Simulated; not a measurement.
# How the atoms of La₂O₃ vibrate

La₂O₃, trigonal, space group P3̄m1 (No. 164). Drawn are two of the zone-centre modes. The arrows give direction and relative size of each atom's displacement. Modes computed with LDA by linear response, at the computed lattice constants.

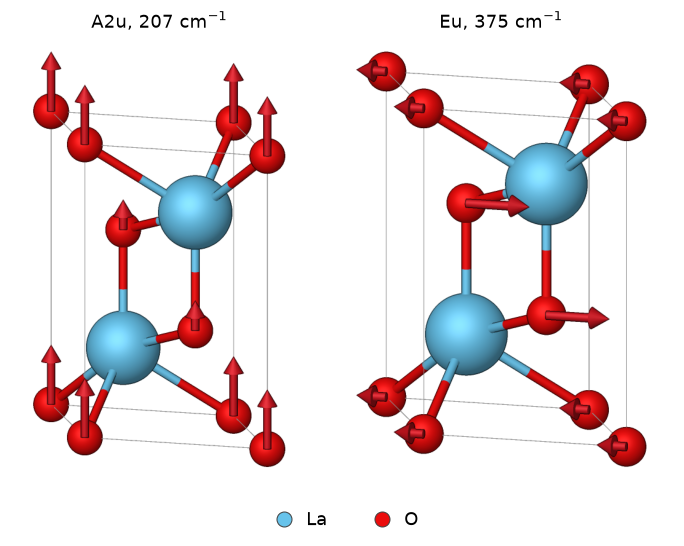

- The A2u mode at 207 cm⁻¹: O has 87 % of the kinetic energy. It absorbs infrared light.
- The Eu mode at 375 cm⁻¹ is twofold, so the motion can also point elsewhere; in it O has 94 % of the kinetic energy. It absorbs infrared light.
- The electric field that a polar vibration sets up near the zone centre splits off a longitudinal mode at a higher frequency, which isn't drawn here.

Run time: 29 s on 4 threads of Intel Xeon 6975P-C (Granite Rapids), shared host (DFPT phonons, LDA, La2O3, 5 atoms, k-mesh 6×6×4, cutoff 420 eV).
